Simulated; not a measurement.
# SrCl₂: thermopower against doping

SrCl₂, cubic, space group Fm3̄m (No. 225); a = 6.800 Å. Bands from the unnamed code (LDA, 14 × 14 × 14 k-points) were interpolated to a fine mesh. The curves assume rigid bands and one relaxation time τ for all carriers. The cell was relaxed with the same functional.

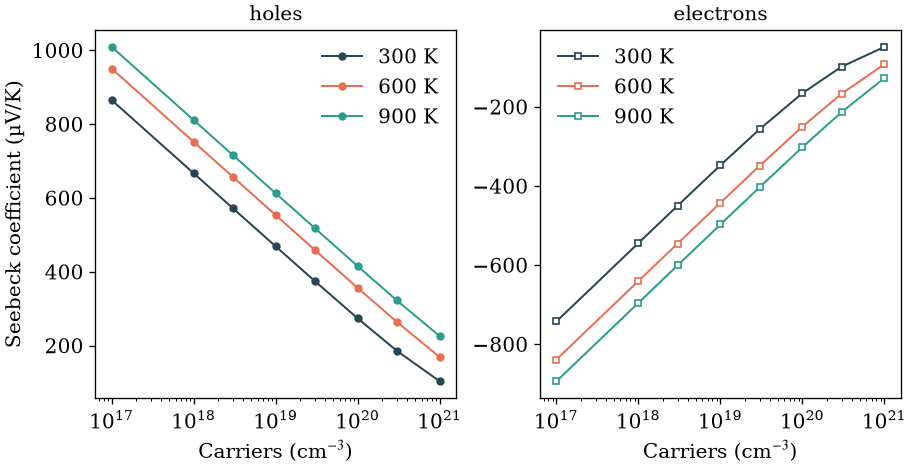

## Questions

1. Which carriers give the larger |S| at 300 K and 10²⁰ cm⁻³?
2. What is S of holes at 10¹⁹ cm⁻³ and 300 K?
3. What does heating to 900 K do to it?
4. Why does |S| fall with doping?

## Answers

1. Holes: 274 µV/K against 165 µV/K.
2. About 469 µV/K.
3. |S| rises to 613 µV/K.
4. More carriers bring the Fermi level closer to the band of the holes or into it, so that each carries less energy relative to the Fermi level.

A crystal with so wide a gap can hardly be doped like this; the curves show what its bands alone would give.

Unless a measurement is named, the values are calculated.

Measured cost of this study's runs, whether or not they are used above (unnamed code, LDA, SrCl2, 3 atoms, cutoff 420 eV), all on 2 threads of Arm Neoverse N1, shared host:

| run | k-mesh | dense mesh | runs | wall time |
| --- | --- | --- | --- | --- |
| SCF | 4×4×4 | – | 1 | 0.92 s |
| cell relaxation | 6×6×6 | – | 3 | 4.1 to 4.8 s each |
| SCF, dense-mesh levels and bands, from a saved state | 6×6×6 | 14×14×14 | 1 | 8 s |
| SCF and states at listed k-points, from a saved state | 6×6×6 | – | 1 | 9.9 s |
